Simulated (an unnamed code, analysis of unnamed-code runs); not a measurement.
# Charge state +1 of V_S (site 2) in Li9S3N (Pm-3m)

Wanted: the geometry of V_S (site 2) at charge +1 in Li9S3N (Pm-3m), and the states that it brings. We take a cell of 52 host atoms with 1 S taken out.

Program: the unnamed code. Level of theory: plane-wave PAW DFT, PBEsol; relaxation and single points of a defect supercell at fixed charge in a uniform background. Results are calculated unless marked as measured.

## (1) The structure

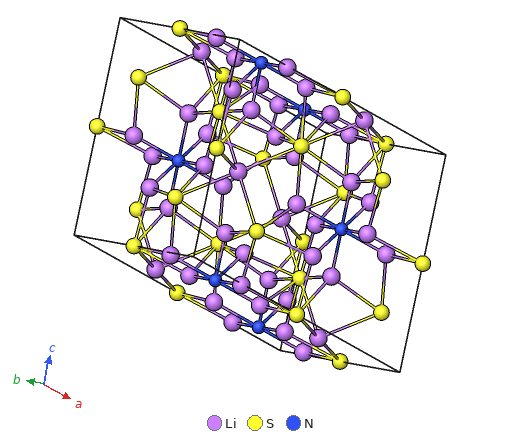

The cell as given, slightly off an axis (lithium purple, sulfur yellow, nitrogen blue). Some periodic images of atoms are drawn too.

The cell holds 51 atoms: 36 Li, 11 S and 4 N. Its edges and angles: a = 9.448 Å, b = 9.448 Å, c = 9.448 Å, α = 109.5°, β = 109.5°, γ = 109.5°. It derives from Li9S3N (space group Pm-3m). Nearest the centre at fractional (0.250, 0.250, 0.500): Li9 at 2.48 Å, Li24 at 2.48 Å, Li15 at 2.48 Å, Li1 at 2.48 Å, Li18 at 2.48 Å, Li29 at 2.48 Å, Li5 at 2.48 Å, Li33 at 2.48 Å. The cell carries charge +1.

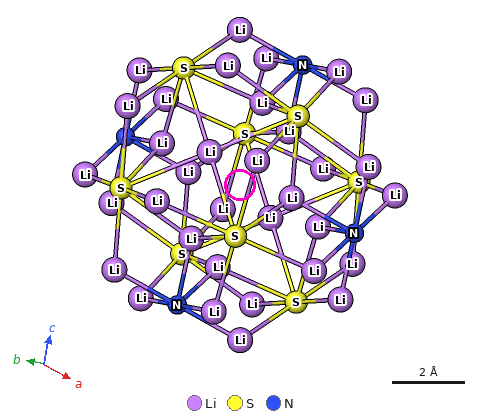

The atoms within 5 Å of the centre. A ring marks the centre wherever it is empty.

Known beforehand: the electronic dielectric constant, 4.54, and the static one, 11.18, from a response run on this crystal (DFPT, PBEsol) at that run's own cell.

The cell's shortest repeat is 9.4 Å.

The total moment is held at 1 μB.

## (2) Relaxing the atoms, PBEsol

Random displacements of about 0.03 Å break the site symmetry at the start, so that the relaxation can reach a distorted minimum if there is one. Forces are taken at the zone centre alone. The cell holds 1 electron fewer than the neutral one, with a uniform background that keeps it neutral on the whole. The electron count is odd, so at least one spin is unpaired; this run locks the moment at 1 μB.

qp1_M1.relax_smeared/input.yaml

```yaml
crystal:
  lattice:
    - [-5.45472802, 5.45472802, 5.45472802]
    - [5.45472802, -5.45472802, 5.45472802]
    - [5.45472802, 5.45472802, -5.45472802]
  atoms:
    - { symbol: Li, position: [0.0, 0.28303726, 0.5] }
    - { symbol: Li, position: [0.0, 0.78303726, 0.0] }
    - { symbol: Li, position: [0.5, 0.28303726, 0.0] }
    - { symbol: Li, position: [0.5, 0.78303726, 0.5] }
    - { symbol: Li, position: [0.21696274, 0.21696274, 0.21696274] }
    - { symbol: Li, position: [0.21696274, 0.71696274, 0.71696274] }
    - { symbol: Li, position: [0.71696274, 0.21696274, 0.71696274] }
    - { symbol: Li, position: [0.71696274, 0.71696274, 0.21696274] }
    - { symbol: Li, position: [0.28303726, 0.28303726, 0.78303726] }
    - { symbol: Li, position: [0.28303726, 0.78303726, 0.28303726] }
    - { symbol: Li, position: [0.78303726, 0.28303726, 0.28303726] }
    - { symbol: Li, position: [0.78303726, 0.78303726, 0.78303726] }
    - { symbol: Li, position: [0.0, 0.21696274, 0.0] }
    - { symbol: Li, position: [0.0, 0.71696274, 0.5] }
    - { symbol: Li, position: [0.5, 0.21696274, 0.5] }
    - { symbol: Li, position: [0.5, 0.71696274, 0.0] }
    - { symbol: Li, position: [0.21696274, 0.0, 0.0] }
    - { symbol: Li, position: [0.21696274, 0.5, 0.5] }
    - { symbol: Li, position: [0.71696274, 0.0, 0.5] }
    - { symbol: Li, position: [0.71696274, 0.5, 0.0] }
    - { symbol: Li, position: [0.0, 0.0, 0.78303726] }
    - { symbol: Li, position: [0.0, 0.5, 0.28303726] }
    - { symbol: Li, position: [0.5, 0.0, 0.28303726] }
    - { symbol: Li, position: [0.5, 0.5, 0.78303726] }
    - { symbol: Li, position: [0.0, 0.0, 0.5] }
    - { symbol: Li, position: [0.0, 0.5, 0.0] }
    - { symbol: Li, position: [0.5, 0.0, 0.0] }
    - { symbol: Li, position: [0.5, 0.5, 0.5] }
    - { symbol: Li, position: [0.28303726, 0.0, 0.5] }
    - { symbol: Li, position: [0.28303726, 0.5, 0.0] }
    - { symbol: Li, position: [0.78303726, 0.0, 0.0] }
    - { symbol: Li, position: [0.78303726, 0.5, 0.5] }
    - { symbol: Li, position: [0.0, 0.0, 0.21696274] }
    - { symbol: Li, position: [0.0, 0.5, 0.71696274] }
    - { symbol: Li, position: [0.5, 0.0, 0.71696274] }
    - { symbol: Li, position: [0.5, 0.5, 0.21696274] }
    - { symbol: S, position: [0.25, 0.25, 0.5] }
    - { symbol: S, position: [0.25, 0.75, 0.0] }
    - { symbol: S, position: [0.75, 0.25, 0.0] }
    - { symbol: S, position: [0.75, 0.75, 0.5] }
    - { symbol: S, position: [0.0, 0.25, 0.75] }
    - { symbol: S, position: [0.0, 0.75, 0.25] }
    - { symbol: S, position: [0.5, 0.25, 0.25] }
    - { symbol: S, position: [0.5, 0.75, 0.75] }
    - { symbol: S, position: [0.25, 0.0, 0.75] }
    - { symbol: S, position: [0.25, 0.5, 0.25] }
    - { symbol: S, position: [0.75, 0.0, 0.25] }
    - { symbol: S, position: [0.75, 0.5, 0.75] }
    - { symbol: "N", position: [0.0, 0.0, 0.0] }
    - { symbol: "N", position: [0.0, 0.5, 0.5] }
    - { symbol: "N", position: [0.5, 0.0, 0.5] }
    - { symbol: "N", position: [0.5, 0.5, 0.0] }
  supercell: [1, 1, 1]
  defects: [{ vacancy: 36 }]
total_charge: 1
basis:
  ecutwfc: 420
  xc_grid: 2
hamiltonian:
  xc: pbesol
kpoints:
  mp_grid: { grid: [1, 1, 1] }
magnetization:
  spin_polarized: true
  initial_magnetization: 1
  spin_locking: { lock_magnetization: hard }
scf:
  occupations: { method: fermi_dirac, width: 0.01 }
  max_iter: 80
output:
  forces: true
  charged_corrections: { epsilon: 4.54, static_epsilon: 11.18 }
relax:
  f_tol: 0.01
  max_steps: 80
  random_displacement: { amplitude: 0.03, seed: 7 }
checkpoint:
  write: "../qp1_M1.relax_smeared.run"
  compress: false
  write_wavefunctions: true
  write_every: 100000
```

Command:

```
$ dft run input.yaml --threads 4 --pin off --max-ram 7536MiB --backend cpu --events-out ev --progress --plain --runs-dir out
```

Numbers of over 12 decimals in the logs are rounded to 6 here.

The log of the run:

```text
[... repeated set-up lines and file paths are left out, and long positions are rounded to six places ...]
Engine: dft, x86_64-unknown-linux-gnu
Pseudopotentials: kind: paw
Pseudopotential: Li, paw, valence charge 3, recommended cutoff 420 eV (normal), Li.paw
Pseudopotential: S, paw, valence charge 6, recommended cutoff 420 eV (normal), S.paw
Pseudopotential: N, paw, valence charge 5, recommended cutoff 420 eV (normal), N.paw
Functional definition: PBEsol
  exchange = pbesol_x
  correlation = pbesol_c
Crystal: 51 atoms, lattice volume = 649.201 Å³
Basis set: ecut = 420 eV, 12695 PW (Γ), exchange–correlation on 128×128×128 points (8 copies of the dense FFT grid, shifted against one another)
Bands: 148, of which v1, the nominal top of the filled ones, is band 97 counted from 1 (96 counted from 0)
Symmetry: 1 space group operations
k-points: 1
Non-local potential: Li, projectors of the file, l = 0: 3, l = 1: 2, l = 2: 1
Non-local potential: S, projectors of the file, l = 0: 2, l = 1: 2, l = 2: 2
Non-local potential: N, projectors of the file, l = 0: 2, l = 1: 2, l = 2: 1
PAW form: soft (Blöchl's): semilocal exchange-correlation on the pseudo side does not see the compensation charge
PAW frozen core: S, regenerated for the run's functional, and the local potential with it (the file was generated under x = pbe(κ = 0.804, μ = 0.219515), c = pbe(β = 0.066725))
PAW frozen core: N, regenerated for the run's functional, and the local potential with it (the file was generated under x = pbe(κ = 0.804, μ = 0.219515), c = pbe(β = 0.066725))
PAW one-centre angular grid: Li, 110 points (default); XC on 64 Gauss nodes
PAW one-centre angular grid: S, 110 points (default); XC on 64 Gauss nodes
PAW one-centre angular grid: N, 110 points (default); XC on 64 Gauss nodes
Initial density: superposition of atomic densities (chi_scale 0.1, normalization cell, long waves kept (reshape's long-wave potential 0.18 eV rms))
Starting moments: Σ|m| = 1 μB on 51 of 51 sites
Initial wavefunctions: pseudopotential atomic-orbital guess
Functional: x = pbesol(κ = 0.804, μ = 0.123457), c = pbesol(β = 0.046)
SCF iter   1: F=—  HF=-18617.959475 eV  |F-HF|=—  |Δ(HF+E_count)|=         —  Δρ=2.35e-2 (↑2.08e-2 ↓2.35e-2)  dr2=2.76e1  dr2_m=4.72e-2  M=1.000 μB ∫|m|=1.003 μB  β_m=0.30  ethr=3.10e-3  ⟨swp⟩=7.0  Hψ=1424  notcnv=0  defer=44
preconditioner: auto → Resta (q_TF=auto, 2.229 Å⁻¹)  ε∞=3.3  [insulator: Δε(μ)=1.181 eV  Ē_g=10.480 eV  σ=0.010 eV  W_gap=1.00  n_scr=134 (ndim 8)  ℏωp=16.0 eV  f_vac=0.000  D(μ)=0.00/eV (n_scr^D=0)  ε∞_Penn≈3.3]
spin=Collinear: Resta preconditioning applied to the charge; magnetization (m = ρ↑ − ρ↓) channel mixes plain (no charge-response kernel on spin).
SCF iter   2: F=—  HF=-18612.534956 eV  |F-HF|=—  |Δ(HF+E_count)|=    5.42e0  Δρ=1.40e-2 (↑1.19e-2 ↓1.40e-2)  dr2=8.16e0  dr2_m=2.63e-2  M=1.000 μB ∫|m|=1.009 μB  β_m=0.43  ethr=3.10e-3  ⟨swp⟩=2.0  Hψ=478  notcnv=0  defer=88
SCF iter   3: F=—  HF=-18610.575579 eV  |F-HF|=—  |Δ(HF+E_count)|=    1.96e0  Δρ=7.22e-3 (↑6.50e-3 ↓7.22e-3)  dr2=1.72e0  dr2_m=5.97e-3  M=1.000 μB ∫|m|=1.037 μB  β_m=0.63  ethr=3.10e-3  ⟨swp⟩=2.0  Hψ=353  notcnv=0  defer=93
SCF iter   4: F=—  HF=-18610.150187 eV  |F-HF|=—  |Δ(HF+E_count)|=   4.25e-1  Δρ=1.12e-3 (↑1.07e-3 ↓1.12e-3)  dr2=3.77e-2  dr2_m=1.58e-4  M=1.000 μB ∫|m|=1.092 μB  β_m=0.75  ethr=8.91e-4  ⟨swp⟩=2.0  Hψ=307  notcnv=0  defer=93
SCF iter   5: F=—  HF=-18610.160579 eV  |F-HF|=—  |Δ(HF+E_count)|=   1.04e-2  Δρ=5.32e-4 (↑5.27e-4 ↓5.32e-4)  dr2=9.00e-3  dr2_m=1.32e-5  M=1.000 μB ∫|m|=1.101 μB  β_m=0.77  ethr=1.95e-5  ⟨swp⟩=3.0  Hψ=453  notcnv=0  defer=93
SCF iter   6: F=—  HF=-18610.161360 eV  |F-HF|=—  |Δ(HF+E_count)|=   7.81e-4  Δρ=3.75e-4 (↑3.75e-4 ↓3.74e-4)  dr2=4.50e-3  dr2_m=1.05e-6  M=1.000 μB ∫|m|=1.101 μB  β_m=0.64  ethr=4.66e-6  ⟨swp⟩=2.0  Hψ=312  notcnv=0  defer=93
SCF iter   7: F=—  HF=-18610.160807 eV  |F-HF|=—  |Δ(HF+E_count)|=   5.53e-4  Δρ=5.68e-5 (↑5.54e-5 ↓5.68e-5)  dr2=1.11e-4  dr2_m=2.05e-7  M=1.000 μB ∫|m|=1.101 μB  β_m=0.82  ethr=2.33e-6  ⟨swp⟩=2.0  Hψ=309  notcnv=0  defer=93
SCF iter   8: F=—  HF=-18610.161166 eV  |F-HF|=—  |Δ(HF+E_count)|=   3.59e-4  Δρ=2.43e-5 (↑2.43e-5 ↓2.36e-5)  dr2=3.07e-5  dr2_m=1.27e-8  M=1.000 μB ∫|m|=1.101 μB  β_m=0.80  ethr=5.75e-8  ⟨swp⟩=2.0  Hψ=302  notcnv=0  defer=93
SCF iter   9: F=—  HF=-18610.161162 eV  |F-HF|=—  |Δ(HF+E_count)|=   3.71e-6  Δρ=9.25e-6 (↑9.25e-6 ↓8.89e-6)  dr2=3.38e-6  dr2_m=3.05e-9  M=1.000 μB ∫|m|=1.101 μB  β_m=0.69  ethr=1.59e-8  ⟨swp⟩=2.0  Hψ=302  notcnv=0  defer=93
SCF iter  10: F=-18610.161162 eV  HF=-18610.161162 eV  |F-HF|=1.15e-7  |Δ(HF+E_count)|=   5.54e-7  Δρ=2.76e-6 (↑2.76e-6 ↓2.67e-6)  dr2=2.35e-7  dr2_m=1.59e-9  M=1.000 μB ∫|m|=1.101 μB  ethr=1.30e-9  ⟨swp⟩=3.0  Hψ=596  notcnv=0
SCF 1 converged in 10 iterations: F = -18610.161162 eV  dr2 = 2.35e-7
  greatest PAW one-centre occupation: 1.000 electrons in one spin orbital (limit 2), on the Li atom at site 15 (counted from 0), in its partial waves of l = 0
relax step   1: F+E_penalty+E_count = -18610.16116170 eV  Δ(F+E_penalty+E_count) = +0.000e0 eV  max|allowed force component| = 6.133e-1 eV/Å  Δτ_max = 0.0000 Å  (10 SCF iters, dr2 threshold 2.50e-6 eV, accepted)
[... the SCF cycles and remarks between the steps are left out from here to the last step ...]
relax step   2: F+E_penalty+E_count = -18610.68152215 eV  Δ(F+E_penalty+E_count) = -5.204e-1 eV  max|allowed force component| = 1.688e-1 eV/Å  Δτ_max = 0.1947 Å  (6 SCF iters, dr2 threshold 2.35e-5 eV, accepted)
relax step   3: F+E_penalty+E_count = -18610.73952730 eV  Δ(F+E_penalty+E_count) = -5.801e-2 eV  max|allowed force component| = 1.479e-2 eV/Å  Δτ_max = 0.0478 Å  (7 SCF iters, dr2 threshold 1.78e-6 eV, accepted)
SCF iter   1: F=—  HF=-18610.739991 eV  |F-HF|=—  |Δ(HF+E_count)|=         —  Δρ=2.24e-4 (↑1.81e-4 ↓2.24e-4)  dr2=1.33e-3  dr2_m=5.73e-6  M=1.000 μB ∫|m|=1.111 μB  β_m=0.30  ethr=9.42e-6  ⟨swp⟩=6.0  Hψ=743  notcnv=0  defer=92
SCF iter   2: F=—  HF=-18610.739890 eV  |F-HF|=—  |Δ(HF+E_count)|=   1.00e-4  Δρ=1.55e-4 (↑1.22e-4 ↓1.55e-4)  dr2=5.35e-4  dr2_m=3.05e-6  M=1.000 μB ∫|m|=1.111 μB  β_m=0.56  ethr=6.89e-7  ⟨swp⟩=1.0  Hψ=342  notcnv=0  defer=92
SCF iter   3: F=—  HF=-18610.739849 eV  |F-HF|=—  |Δ(HF+E_count)|=   4.17e-5  Δρ=4.61e-5 (↑4.04e-5 ↓4.61e-5)  dr2=5.13e-5  dr2_m=1.58e-7  M=1.000 μB ∫|m|=1.111 μB  β_m=0.53  ethr=2.77e-7  ⟨swp⟩=2.0  Hψ=310  notcnv=0  defer=92
SCF iter   4: F=—  HF=-18610.740177 eV  |F-HF|=—  |Δ(HF+E_count)|=   3.29e-4  Δρ=1.44e-5 (↑1.26e-5 ↓1.44e-5)  dr2=5.13e-6  dr2_m=2.46e-8  M=1.000 μB ∫|m|=1.111 μB  β_m=0.64  ethr=2.66e-8  ⟨swp⟩=2.0  Hψ=302  notcnv=0  defer=92
SCF iter   5: F=—  HF=-18610.740177 eV  |F-HF|=—  |Δ(HF+E_count)|=   3.14e-8  Δρ=2.71e-6 (↑2.64e-6 ↓2.71e-6)  dr2=1.91e-7  dr2_m=5.08e-10  M=1.000 μB ∫|m|=1.111 μB  β_m=0.82  ethr=2.66e-9  ⟨swp⟩=2.0  Hψ=344  notcnv=0  defer=92
SCF iter   6: F=-18610.740177 eV  HF=-18610.740177 eV  |F-HF|=7.31e-10  |Δ(HF+E_count)|=   6.76e-8  Δρ=5.87e-7 (↑4.92e-7 ↓5.87e-7)  dr2=9.25e-9  dr2_m=7.54e-11  M=1.000 μB ∫|m|=1.111 μB  ethr=5.18e-11  ⟨swp⟩=3.0  Hψ=686  notcnv=0
SCF 4 converged in 6 iterations: F = -18610.740177 eV  dr2 = 9.25e-9
relax step   4: F+E_penalty+E_count = -18610.74017740 eV  Δ(F+E_penalty+E_count) = -6.501e-4 eV  max|allowed force component| = 2.138e-3 eV/Å  Δτ_max = 0.0125 Å  (6 SCF iters, accepted)
NSCF: frozen V_eff on 1 k-points
the band table was solved once a step of the walk had ended and its energy, with any forces and stress, was formed, with the checks that follow a solve (1407 applications of the Hamiltonian). They found nothing against the state; [...]
SCF converged after 6 iterations
Stability checked in part: among states of this total moment the steps that led to this state did not find it unstable. No probe was made; neither looks for a lower state of another moment (fixed_total_moment; see scf.lower_state_search)
Magnetization: 1.0000 μB (97.0000 up, 96.0000 down)
Absolute magnetization: 1.1109 μB (∫|ρ↑−ρ↓|, with the PAW one-centre terms)
Spin contamination: 0.0046 ħ² per cell (⟨S²⟩ above its minimum at these occupations)
Per-site moments (μB) at R_I (Å): [(0.00866947, 0.830664), (0.000741837, 0.851078), (0.000742304, 0.851163), [... 48 left out ...]
Free energy (F): -18610.740177 eV
Harris-Foulkes:  -18610.740177 eV  (|F-HF|=7.31e-10)
Internal energy: -18610.740177 eV  (E = F + TS)
E sigma→0 (E₀):  -18610.740177 eV
Fermi energy:    4.417003 (↑ 4.941166, ↓ 4.127051) eV
--- Per-component energies (eV) ---
  E_band       = -3011.033364
  E_kinetic    = 2511.886671
  E_local      = -6680.826134  (includes V_loc(G=0)·N_el)
  E_nonlocal   = -697.533295
  E_hartree    = 2095.483340
  E_xc         = -1694.928978
  E_vxc        = -1784.435187  (∫ρ·V_xc dr)
  E_paw        = -7620.980543  (= ΣΔE_a)
  E_vpaw       = -551.091866  (= ΣTr[D̂ρ^β])
  E_aug_tail   = 0.001183  (compensation charges beyond the density's cutoff)
  E_ewald      = -6524.636258
  E_core_change = 0.793838  (= ΣΔE_core)
  E_smearing   = -0.000000  (= −TS)
  E_closure    = -0.000000  (closes the sum)
  E_deformation_potential = 13.686964  (in the stress; not in F)
  Σ components = -18610.740177   (vs F -18610.740177, Δ=0.00e0)
--- Forces (eV/Å), atoms counted from 1 ---
  atom   1  Li    -0.00033523     0.00020807    -0.00029731
  atom   2  Li    -0.00022878    -0.00035382     0.00048905
  [... 2 atoms left out ...]
  atom   5  Li     0.00046270     0.00028565     0.00035042
  [... 3 atoms left out ...]
  atom   9  Li     0.00005161    -0.00004213    -0.00064289
  [... 5 atoms left out ...]
  atom  15  Li     0.00004784    -0.00014451     0.00046844
  [... 2 atoms left out ...]
  atom  18  Li    -0.00016711     0.00015315     0.00048959
  [... 5 atoms left out ...]
  atom  24  Li    -0.00017317    -0.00022857     0.00016444
  atom  25  Li    -0.00007729    -0.00013101    -0.00213330
  [... 2 atoms left out ...]
  atom  28  Li    -0.00004749     0.00037928     0.00213767
  atom  29  Li     0.00012035    -0.00023360    -0.00031940
  [... 3 atoms left out ...]
  atom  33  Li     0.00001272     0.00004849    -0.00059990
  [... 18 atoms left out ...]
  max |Σ_I F_I| component: 4.14e-6 eV/Å
--- Charged-cell corrections in eV (Makov–Payne, q = +1.000 e, ε = 11.180) ---
  F (periodic)     = -18610.740177  (uncorrected; the corrections below are reported, never added to it)
  E_corr1          = +0.214826  (monopole, q²α_M/2εL)
  F Makov-Payne    = -18610.525351  (F + E_corr1; no measured alignment; for a localised charge, not one spread in a band: unchecked)
  no potential alignment in this run, which stands beside a crystal: run the host's input off dft write-host-input, and read the two finished runs by dft place-levels (neither reads a slab, a wire or a sheet, whose cell leaves a vacuum)
--- Band table (eV) ---
  k-point 0 ↑: bands = ["-41.8207", "-41.8207", "-41.7375", "-41.7373", [... 140 left out ...] "10.8911", "11.0693", "11.0947", "11.0994"]
  k-point 0 ↓: bands = ["-41.8159", "-41.8159", "-41.7269", "-41.7267", [... 140 left out ...] "10.9322", "11.1017", "11.1148", "11.2701"]
--- Relaxed structure (4 steps of the walk, 4 accepted, 0 SCFs on fresh bases) ---
  F+E_penalty+E_count = -18610.74017740 eV   max|allowed force component| = 2.138e-3 eV/Å
  atoms:
    - { symbol: Li, position: [-0.012779, 0.281946, 0.499937] }
    - { symbol: Li, position: [0.001299, 0.782197, -0.000470] }
    [... 2 atoms left out ...]
    - { symbol: Li, position: [0.217697, 0.218252, 0.205759] }
    [... 3 atoms left out ...]
    - { symbol: Li, position: [0.281394, 0.281977, 0.793976] }
    [... 5 atoms left out ...]
    - { symbol: Li, position: [0.511760, 0.218262, 0.499942] }
    [... 2 atoms left out ...]
    - { symbol: Li, position: [0.217666, 0.512326, 0.499938] }
    [... 5 atoms left out ...]
    - { symbol: Li, position: [0.511866, 0.512436, 0.794081] }
    - { symbol: Li, position: [-0.019321, -0.018747, 0.499951] }
    [... 2 atoms left out ...]
    - { symbol: Li, position: [0.518333, 0.518957, 0.499881] }
    - { symbol: Li, position: [0.281361, -0.012186, 0.499923] }
    [... 3 atoms left out ...]
    - { symbol: Li, position: [-0.012668, -0.012082, 0.205879] }
    [... 18 atoms left out ...]
```

Wall time 12 s (4 threads of Intel Xeon Platinum 8488C (Sapphire Rapids), shared host); peak memory 0.99 GiB; 44 s of CPU time.

Relaxation path:

| step | energy less that of the first step (eV) | largest force component (eV/Å) |
| --- | --- | --- |
| 1 | 0.0000 | 0.6133 |
| 2 | -0.5204 | 0.1688 |
| 3 | -0.5784 | 0.0148 |
| 4 | -0.5790 | 0.0021 |

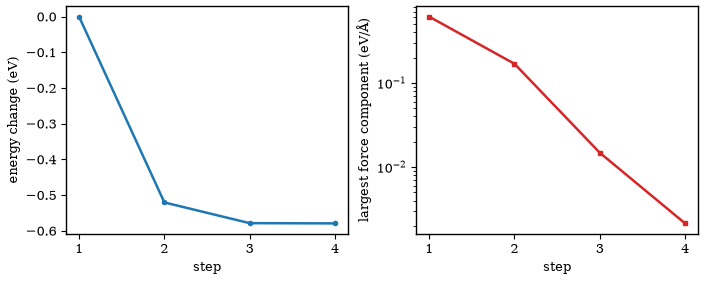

Energy and largest force along the relaxation.

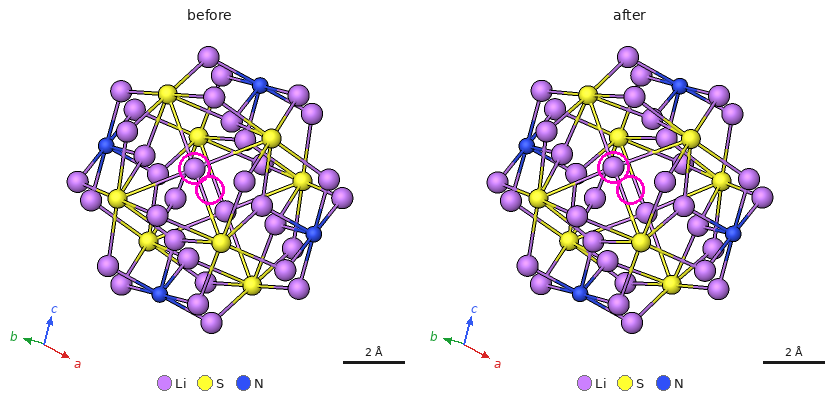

Before and after: the atoms that start within 5 Å of the centre. Li25, which moves most, is ringed if it is among them. A ring with no atom in it marks the empty centre.

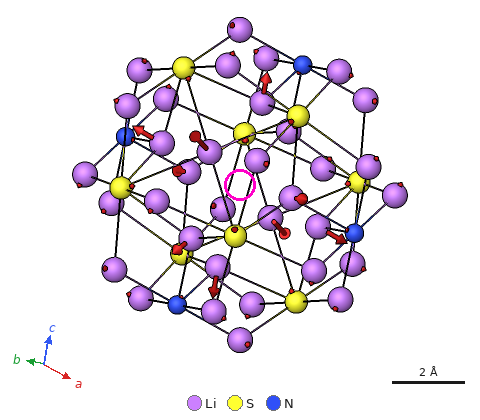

Displacements in the relaxation from the typed sites near the centre, exaggerated, the mean shift taken out; the longest in the cell stands for 0.21 Å. A ring marks the centre wherever it is empty.

The atoms that moved most (Å, from the sites as typed, ahead of the random displacement, the mean shift of all atoms taken out):

| atom | dx | dy | dz | length |
| --- | --- | --- | --- | --- |
| Li25 | 0.000 | 0.000 | -0.206 | 0.206 |
| Li28 | 0.000 | -0.001 | 0.206 | 0.206 |
| Li24 | 0.061 | 0.061 | 0.074 | 0.113 |
| Li5 | -0.061 | -0.061 | 0.074 | 0.113 |
| Li1 | 0.061 | -0.061 | -0.074 | 0.113 |
| Li29 | -0.061 | 0.060 | -0.074 | 0.113 |
| Li15 | -0.060 | 0.060 | 0.073 | 0.112 |
| Li18 | 0.060 | -0.060 | 0.073 | 0.112 |

The largest force component ends at 0.0021 eV/Å, within the tolerance of 0.01 eV/Å. The energy fell by 0.58 eV, counted from the randomly displaced start.

Neighbours of the ideal centre at the end:

| atom | distance (Å) |
| --- | --- |
| Li15 | 2.589 |
| Li29 | 2.591 |
| Li24 | 2.593 |
| Li9 | 2.593 |
| Li5 | 2.594 |
| Li33 | 2.594 |
| Li18 | 2.596 |
| Li1 | 2.599 |

(Continued in part 2 of 2.)

[Logs are printed without paths, hosts, clocks, repeated set-up lines and the standing remarks that a program may print on its own settings, such as how far it seeks lower states.]

[Hosts, paths, dates, database ids (printed as entryN), source tags and the programs' standing remarks are cut or masked in the printed files.]

[A defect's name tells the site on which it was built; relaxed atoms can leave that site.]

[For some hosts the program warned that the k-mesh of the response run may be too coarse for force constants and the static dielectric constant; such warnings are not shown here.]
